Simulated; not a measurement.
# ⁷Li MAS spectrum of paramagnetic LiFeF₃ at two spinning rates

LiFeF₃ (space group P1, No. 1). Each Fe ion has spin 2; the little of its spin density that sits at the other nuclei shifts their NMR lines. That density was computed with r²SCAN, relaxed atoms and all moments parallel, and scaled down to the polarisation that a field gives above the ordering temperature, as S(S + 1)/(T − θ), with θ set to zero, which leaves the size of the shifts rough. The spread of the sidebands comes from the dipole fields of the ions. The spectra are drawn for 4.7 T (77.8 MHz) and 320 K, with lines of a set width; real ones are often much broader and then run together.

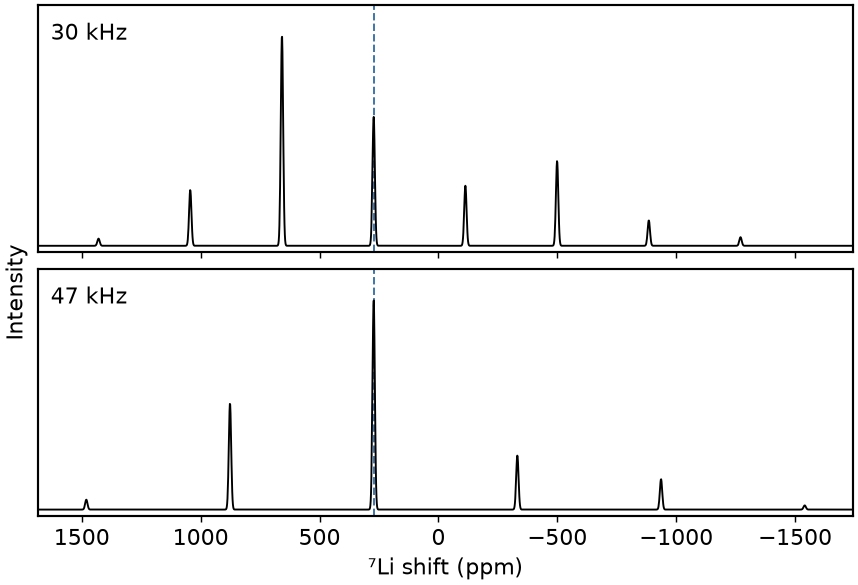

The isotropic line stands at 272 ppm (dashed) in both spectra. All others are sidebands, 386 ppm apart at 30 kHz and 604 ppm at 47 kHz, so they move when the rate changes and give themselves away. At 30 kHz a sideband is even stronger than the isotropic line. Orbital shifts and those from an anisotropic g aren't included. The moment is taken as spin alone, though Fe in this state can carry an orbital part. Quadrupolar couplings are left out too. The run says nothing on whether this crystal structure is the stable one.

Measured cost: 3.4 min on 4 threads of Arm Neoverse V2, shared host (SCF and fields at the nuclei, r2SCAN, spin-polarised, LiFeF3, 10 atoms, k-mesh 5×6×6, cutoff 500 eV).
